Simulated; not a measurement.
# Collinear magnetic orders of TiFe

Aim: find out whether TiFe carries moments, and which collinear order costs least.

Calculated with an electronic-structure code; LDA; plane-wave spin-polarised DFT, collinear, default PAW files, self-consistent single point.

## Step 1: Starting point

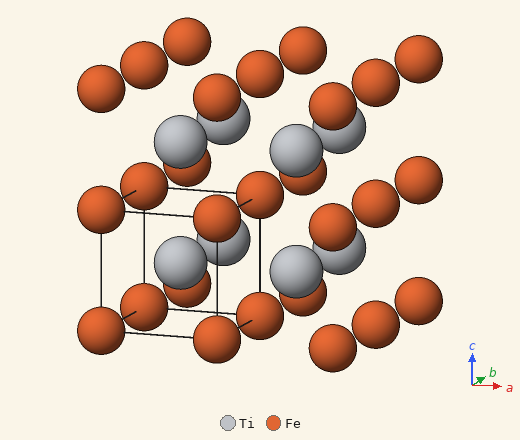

Start, viewed from a free direction; titanium light grey, iron orange. 2×2×2 cells are drawn. Some periodic images of atoms are drawn too.

## Step 2: Order 1, typed as ferro +

The density is converged from the given moments; the state reached depends on that start.

All moments start parallel, the simplest order.

input.yaml

```yaml
crystal:
  lattice:
    - [2.976, 0.0, 0.0]
    - [0.0, 2.976, 0.0]
    - [0.0, 0.0, 2.976]
  atoms:
    - { symbol: Ti, position: [0.5, 0.5, 0.5] }
    - { symbol: Fe, position: [0.0, 0.0, 0.0], spin: 2.8 }
magnetization:
  spin_polarized: true
kpoints:
  mp_grid: { grid: [16, 16, 16] }
hamiltonian:
  xc: lda
scf:
  occupations: { method: fermi_dirac, width: 0.05 }
checkpoint:
  write: ground.run
  compress: false
  write_wavefunctions: false
  write_every: 100000
```

Launch:

```
dft run input.yaml --threads 2 --pin off --max-ram 5120MiB --backend cpu --events-out ev --progress --plain --runs-dir out
```

Numbers of over 12 decimals in the logs are rounded to 6 here.

The log of the run:

```text
Engine: dft, aarch64-unknown-linux-gnu
Pseudopotentials: kind: paw
Pseudopotential: Ti, paw, valence charge 12, recommended cutoff 420 eV (normal), Ti.paw
Pseudopotential: Fe, paw, valence charge 16, recommended cutoff 420 eV (normal), Fe.paw
Functional definition: SPW92
  exchange = slater_x
  correlation = pw_c
Crystal: 2 atoms, lattice volume = 26.357 Å³
Basis set: ecut = 420 eV, 485 PW (Γ)
Bands: 20, of which v1, the nominal top of the filled ones, is band 14 counted from 1 (13 counted from 0)
Symmetry: 48 space group operations
Space group: Pm-3m (ITA 221), of the structure as read, at distance tolerance 3.0e-5 Å
Magnetic group: BNS 221.92 (UNI 1594), of the structure as read, at distance tolerance 3.0e-5 Å
k-points: 165 of 4096
Non-local potential: Ti, projectors of the file, l = 0: 3, l = 1: 2, l = 2: 3, l = 3: 1
Non-local potential: Fe, projectors of the file, l = 0: 3, l = 1: 2, l = 2: 3, l = 3: 1
PAW form: soft (Blöchl's): semilocal exchange-correlation on the pseudo side does not see the compensation charge
PAW frozen core: Ti, regenerated for the run's functional, and the local potential with it (the file was generated under x = pbe(κ = 0.804, μ = 0.219515), c = pbe(β = 0.066725))
PAW frozen core: Fe, regenerated for the run's functional, and the local potential with it (the file was generated under x = pbe(κ = 0.804, μ = 0.219515), c = pbe(β = 0.066725))
PAW one-centre angular grid: Ti, 590 points (default); XC on 64 Gauss nodes
PAW one-centre angular grid: Fe, 590 points (default); XC on 64 Gauss nodes
Initial density: superposition of atomic densities (chi_scale 0.1, normalization cell)
Starting moments: Σ|m| = 2.8 μB on 1 of 2 sites
Initial wavefunctions: pseudopotential atomic-orbital guess
Functional: x = slater, c = lda
SCF iter   1: F=—  HF=-6872.716517 eV  |F-HF|=—  |Δ(HF+E_count)|=         —  Δρ=2.49e-1 (↑2.49e-1 ↓1.43e-1)  dr2=2.98e0  dr2_m=8.81e0  M=0.035 μB ∫|m|=0.281 μB  β_m=0.30  ethr=3.10e-3  ⟨swp⟩=3.7  Hψ=24814  notcnv=0
Mixer restart at iter 1: flushing history
preconditioner: auto → none  [metal: Δε(μ)=0.015 eV  Ē_g=5.139 eV  σ=0.050 eV  W_gap=0.08  n_scr=6 (ndim 8)  ℏωp=25.1 eV  f_vac=0.000  D(μ)=0.39/eV (n_scr^D=0)  sad-step TF]
SCF iter   2: F=—  HF=-6870.955455 eV  |F-HF|=—  |Δ(HF+E_count)|=    1.76e0  Δρ=1.42e-1 (↑1.42e-1 ↓1.34e-1)  dr2=7.62e-1  dr2_m=4.39e0  M=0.026 μB ∫|m|=0.276 μB  β_m=0.57  ethr=3.10e-3  ⟨swp⟩=2.2  Hψ=13023  notcnv=0  defer=110
SCF iter   3: F=—  HF=-6873.923947 eV  |F-HF|=—  |Δ(HF+E_count)|=    2.97e0  Δρ=1.85e-1 (↑1.85e-1 ↓1.33e-1)  dr2=2.64e1  dr2_m=2.12e-1  M=0.024 μB ∫|m|=0.244 μB  β_m=0.37  ethr=2.72e-3  ⟨swp⟩=3.7  Hψ=16854  notcnv=0  defer=106  recentre
SCF iter   4: F=—  HF=-6871.048062 eV  |F-HF|=—  |Δ(HF+E_count)|=    2.88e0  Δρ=2.71e-2 (↑1.10e-2 ↓2.71e-2)  dr2=2.16e-1  dr2_m=6.37e-2  M=0.010 μB ∫|m|=0.178 μB  β_m=0.37  ethr=2.72e-3  ⟨swp⟩=3.6  Hψ=17933  notcnv=0  defer=3
SCF iter   5: F=—  HF=-6871.152385 eV  |F-HF|=—  |Δ(HF+E_count)|=   1.04e-1  Δρ=8.50e-3 (↑4.28e-3 ↓8.50e-3)  dr2=3.85e-2  dr2_m=1.61e-3  M=0.005 μB ∫|m|=0.135 μB  β_m=0.68  ethr=7.72e-4  ⟨swp⟩=2.1  Hψ=10930  notcnv=0  defer=30
SCF iter   6: F=—  HF=-6871.207392 eV  |F-HF|=—  |Δ(HF+E_count)|=   5.50e-2  Δρ=4.61e-3 (↑2.68e-3 ↓4.61e-3)  dr2=1.26e-2  dr2_m=3.07e-4  M=0.003 μB ∫|m|=0.064 μB  β_m=0.84  ethr=1.38e-4  ⟨swp⟩=2.8  Hψ=11092  notcnv=0  defer=29
SCF iter   7: F=—  HF=-6871.207832 eV  |F-HF|=—  |Δ(HF+E_count)|=   4.40e-4  Δρ=1.57e-3 (↑1.57e-3 ↓1.15e-3)  dr2=1.07e-4  dr2_m=4.24e-4  M=0.001 μB ∫|m|=0.032 μB  β_m=0.92  ethr=4.50e-5  ⟨swp⟩=2.0  Hψ=10053  notcnv=0  defer=28
SCF iter   8: F=—  HF=-6871.207779 eV  |F-HF|=—  |Δ(HF+E_count)|=   5.34e-5  Δρ=8.51e-4 (↑8.51e-4 ↓9.19e-5)  dr2=2.30e-4  dr2_m=3.91e-5  M=0.001 μB ∫|m|=0.015 μB  β_m=0.96  ethr=3.83e-7  ⟨swp⟩=2.2  Hψ=10303  notcnv=0  defer=20
SCF iter   9: F=—  HF=-6871.207801 eV  |F-HF|=—  |Δ(HF+E_count)|=   2.15e-5  Δρ=1.76e-4 (↑1.76e-4 ↓7.43e-5)  dr2=6.10e-6  dr2_m=3.21e-6  M=0.000 μB ∫|m|=0.003 μB  β_m=0.98  ethr=3.83e-7  ⟨swp⟩=1.6  Hψ=7639  notcnv=0  defer=20
SCF iter  10: F=—  HF=-6871.207801 eV  |F-HF|=—  |Δ(HF+E_count)|=   3.46e-7  Δρ=5.01e-5 (↑5.01e-5 ↓4.35e-5)  dr2=2.16e-6  dr2_m=3.23e-9  M=0.000 μB ∫|m|=0.000 μB  β_m=0.84  ethr=2.18e-8  ⟨swp⟩=2.0  Hψ=9061  notcnv=0  defer=20
SCF iter  11: F=—  HF=-6871.207801 eV  |F-HF|=—  |Δ(HF+E_count)|=   5.71e-8  Δρ=8.74e-6 (↑8.74e-6 ↓6.23e-6)  dr2=7.52e-8  dr2_m=1.11e-9  M=0.000 μB ∫|m|=0.000 μB  β_m=0.92  ethr=7.72e-9  ⟨swp⟩=2.0  Hψ=8017  notcnv=0  defer=20
SCF iter  12: F=—  HF=-6871.207801 eV  |F-HF|=—  |Δ(HF+E_count)|=   2.48e-8  Δρ=3.08e-6 (↑2.67e-6 ↓3.08e-6)  dr2=8.78e-9  dr2_m=1.93e-11  M=-0.000 μB ∫|m|=0.000 μB  β_m=0.86  ethr=2.69e-10  ⟨swp⟩=2.0  Hψ=7936  notcnv=0  defer=20
SCF iter  13: F=-6871.207801 eV  HF=-6871.207801 eV  |F-HF|=7.33e-10  |Δ(HF+E_count)|=  3.17e-10  Δρ=8.30e-7 (↑7.80e-7 ↓8.30e-7)  dr2=7.60e-10  dr2_m=1.21e-12  M=0.000 μB ∫|m|=0.000 μB  ethr=3.14e-11  ⟨swp⟩=1.0  Hψ=16020  notcnv=0
SCF 1 converged in 13 iterations: F = -6871.207801 eV  dr2 = 7.60e-10
  greatest PAW one-centre occupation: 1.000 electrons in one spin orbital (limit 2), on the Fe atom at site 1 (counted from 0), in its partial waves of l = 1
WARN: the starting moments were not kept: the SCF closed with an absolute magnetisation of 3.0e-6 μB, where they sum to 2.8 μB in size (1 site). That is at most 0.1 of that sum. Measured as dr2_m measures the in/out step, that magnetisation stands 5.7e-12 eV from none, at or under the dr2_threshold of 1.0e-7 eV: it is no larger than a step whose dr2_m would equal this threshold. The system may hold no moment; this SC [...]
SCF converged after 13 iterations
Magnetization: 0.0000 μB (14.0000 up, 14.0000 down)
Absolute magnetization: 0.0000 μB (∫|ρ↑−ρ↓|, with the PAW one-centre terms)
Spin contamination: 0.0000 ħ² per cell (⟨S²⟩ above its minimum at these occupations)
Per-site moments (μB) at R_I (Å): [(-7.132958262798166e-7, 1.063133), (1.5150523145797449e-6, 1.063133)]
Free energy (F): -6871.207801 eV
Harris-Foulkes:  -6871.207801 eV  (|F-HF|=7.33e-10)
Internal energy: -6871.202852 eV  (E = F + TS)
E sigma→0 (E₀):  -6871.205327 eV
Entropy (-TS):   -0.004948 eV (-2.474 meV/atom)
Fermi energy:    16.643782 eV
--- Per-component energies (eV) ---
  E_band       = -357.120909
  E_kinetic    = 628.615818
  E_local      = -2970.237443  (includes V_loc(G=0)·N_el)
  E_nonlocal   = 229.401003
  E_hartree    = 1249.504342
  E_xc         = -215.541868
  E_vxc        = -275.509028  (∫ρ·V_xc dr)
  E_paw        = -2302.962873  (= ΣΔE_a)
  E_vpaw       = -468.399637  (= ΣTr[D̂ρ^β])
  E_aug_tail   = 0.000880  (compensation charges beyond the density's cutoff)
  E_ewald      = -3490.710198
  E_core_change = 0.727486  (= ΣΔE_core)
  E_smearing   = -0.004948  (= −TS)
  E_closure    = -0.000000  (closes the sum)
  Σ components = -6871.207801   (vs F -6871.207801, Δ=0.00e0)
```

The job ended after 8 s (2 threads of Arm Neoverse V1, shared host; peak memory 0.55 GiB; 15 s of CPU time).

The site moment vanishes on all atoms.

The run ends non-magnetic by the rule used here (no moment over 0.15 μB; the largest is 0.000).

## Step 3: Order 2, typed as antiferro q=(0,0,1/2) +−

Wavevectors q are in fractions of the reciprocal vectors of the first cell as typed.

Opposed moments come next; the k mesh has the same density, so that energies compare.

This order needs a doubled cell of 4 atoms.

input.yaml, the sections that differ from step 2:

```yaml
crystal:
  lattice:
    - [2.976, 0.0, 0.0]
    - [0.0, 2.976, 0.0]
    - [0.0, 0.0, 5.952]
  atoms:
    - { symbol: Ti, position: [0.5, 0.5, 0.25] }
    - { symbol: Ti, position: [0.5, 0.5, 0.75] }
    - { symbol: Fe, position: [0.0, 0.0, 0.0], spin: 2.8 }
    - { symbol: Fe, position: [0.0, 0.0, 0.5], spin: -2.8 }
kpoints:
  mp_grid: { grid: [16, 16, 8] }
# magnetization, hamiltonian, scf, checkpoint: as in step 2
```

The log of the run:

```text
[...]
Crystal: 4 atoms, lattice volume = 52.714 Å³
Basis set: ecut = 420 eV, 983 PW (Γ)
Bands: 37, of which v1, the nominal top of the filled ones, is band 28 counted from 1 (27 counted from 0)
Symmetry: 16 space group operations
[...]
k-points: 225 of 2048
[...]
Starting moments: Σ|m| = 5.6 μB on 2 of 4 sites
Starting magnetic order: antiferromagnet; a translation exchanges its spin sublattices: spin-degenerate at every k-point
[...]
SCF iter   1: F=—  HF=-13744.832298 eV  |F-HF|=—  |Δ(HF+E_count)|=         —  Δρ=1.89e-1 (↑1.89e-1 ↓1.89e-1)  dr2=5.52e0  dr2_m=1.51e1  M=0.000 μB ∫|m|=0.826 μB  β_m=0.30  ethr=3.10e-3  ⟨swp⟩=3.6  Hψ=25693  notcnv=0  defer=1
[...]
spin=Collinear: Kerker preconditioning applied to the charge; magnetization (m = ρ↑ − ρ↓) channel mixes plain (no charge-response kernel on spin).
SCF iter   2: F=—  HF=-13741.640843 eV  |F-HF|=—  |Δ(HF+E_count)|=    3.19e0  Δρ=1.31e-1 (↑1.31e-1 ↓1.31e-1)  dr2=1.54e0  dr2_m=7.86e0  M=0.000 μB ∫|m|=0.712 μB  β_m=0.58  ethr=3.10e-3  ⟨swp⟩=2.3  Hψ=14517  notcnv=0  defer=289
[...]
SCF iter  15: F=-13742.415602 eV  HF=-13742.415602 eV  |F-HF|=1.15e-10  |Δ(HF+E_count)|=  2.91e-11  Δρ=2.40e-7 (↑2.40e-7 ↓2.40e-7)  dr2=1.24e-10  dr2_m=3.53e-12  M=0.000 μB ∫|m|=0.000 μB  ethr=1.00e-12  ⟨swp⟩=1.0  Hψ=17995  notcnv=0
SCF 1 converged in 15 iterations: F = -13742.415602 eV  dr2 = 1.24e-10
[...]
the search or the solves at the SCF's close seem to have found levels that the self-consistency loop had missed (the run counts 2). By its estimate they hold under 1e-12 electrons; where the run keeps them, the occupations were computed again with them
[...]
SCF converged after 15 iterations
Magnetization: 0.0000 μB (28.0000 up, 28.0000 down)
Absolute magnetization: 0.0000 μB (∫|ρ↑−ρ↓|, with the PAW one-centre terms)
[...]
Per-site moments (μB) at R_I (Å): [(0, 1.063133), (0, 1.063133), (-2.9401259088093696e-6, 1.063133), (2.9401259088093696e-6, 1.063133)]
Free energy (F): -13742.415602 eV
[...]
Internal energy: -13742.405705 eV  (E = F + TS)
E sigma→0 (E₀):  -13742.410653 eV
Entropy (-TS):   -0.009897 eV (-2.474 meV/atom)
Fermi energy:    16.643786 eV
[...]
--- Band table (eV; the first three rows and the last of 450) ---
  k-point 0 ↑: bands = [... 24 lower, 15.7144, 15.7144, 15.7144, 16.0225, 16.2673, 17.4549, 17.5240, 17.5240, ... 5 higher]
  k-point 1 ↑: bands = [... 24 lower, 15.7087, 15.7087, 15.7320, 16.1615, 16.2416, 17.5576, 17.5955, 17.5955, ... 5 higher]
  k-point 2 ↑: bands = [... 24 lower, 15.6937, 15.6937, 15.7834, 16.1710, 16.4745, 17.6923, 17.7851, 17.8003, ... 5 higher]
  k-point 224 ↓: bands = [... 24 lower, 15.9822, 15.9822, 15.9822, 15.9822, 16.6826, 16.6826, 17.0413, 17.0413, ... 5 higher]
```

Elapsed: 68 s, on 2 threads; peak memory 1.2 GiB; 2.2 min of CPU time.

The site moment vanishes on all atoms.

The run ends non-magnetic by the rule used here (no moment over 0.15 μB; the largest is 0.000).

## Step 4: Outcome

| Item | Value |
| --- | --- |
| lowest state found | non-magnetic |
| starts that kept a moment | 0 of 2 |

None of the 2 starts keeps a moment, so these runs find no magnetism at this level; orders in larger cells may still exist. The runs' energies spread over under 0.001 meV an atom.

Caveats: Only free energies at a smearing of 0.05 eV are compared; with states at the Fermi level the differences shift at zero width. Only the starts of this study were tried; further patterns, canted and longer-period orders are not in the ranking. The cell is a database entry; whether it is the phase that this substance takes at low temperature was not checked, so the results belong to this structure alone.

[Logs and program files are shortened in this print: banners, set-up blocks, solver, clock and traceback lines can be left out without a mark of their own.]

[Logs are printed without paths, hosts, clocks, repeated set-up lines and the standing remarks that a program may print on its own settings, such as how far it seeks lower states.]

[Hosts, paths, dates, database ids (printed as entryN), source tags and the programs' standing remarks are cut or masked in the printed files.]

[Where a cell is said to come from a database of computed structures, the database is the Materials Project.]
